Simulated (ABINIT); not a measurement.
# Vibrational spectrum of crystalline Nb

Nb, cubic, space group Im3̄m (No. 229), with a = 3.311 Å. The plot shows phonons computed with PBE in ABINIT by linear response on a 6 × 6 × 6 mesh of wavevectors (a plane-wave cutoff of 1007 eV and 12 × 12 × 12 k-points), at the computed lattice constants. The density of states is smoothed a little.

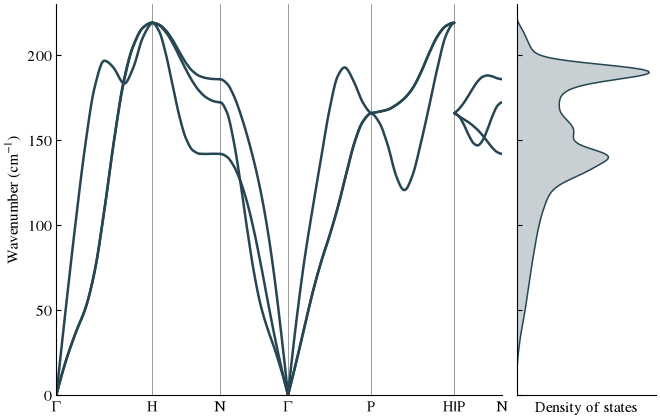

## Read from the plot

1. Which of the acoustic branches coincide along a line from Γ?
2. How many atoms does the primitive cell hold, judging by the number of branches?
3. What is the highest frequency on the path, in cm⁻¹ and in THz?

## Answers

1. Along Γ–P, for example, the two lowest branches coincide: they are the transverse acoustic pair, which reaches 166 cm⁻¹ at P.
2. One: there are 3 branches, three for each atom.
3. 219 cm⁻¹, which is 6.57 THz.

Wall times in the study that this comes from, which may hold more runs than are used here (ABINIT, PBE, Nb, 1 atom, k-mesh 12×12×12, cutoff 37 Ha), on shared hosts:

| run | q-mesh | hardware | wall time |
| --- | --- | --- | --- |
| single point | – | 16 MPI ranks of Arm Neoverse V2 | 3.5 s |
| phonons by linear response | 6×6×6 | 16 MPI ranks of Arm Neoverse V2 | 18 min |
| phonon dispersion | 6×6×6 | 1 thread of Arm Neoverse V2 | 0.54 s |

Each time is that of one step. Some steps read the files of earlier runs, which need not all be listed here.
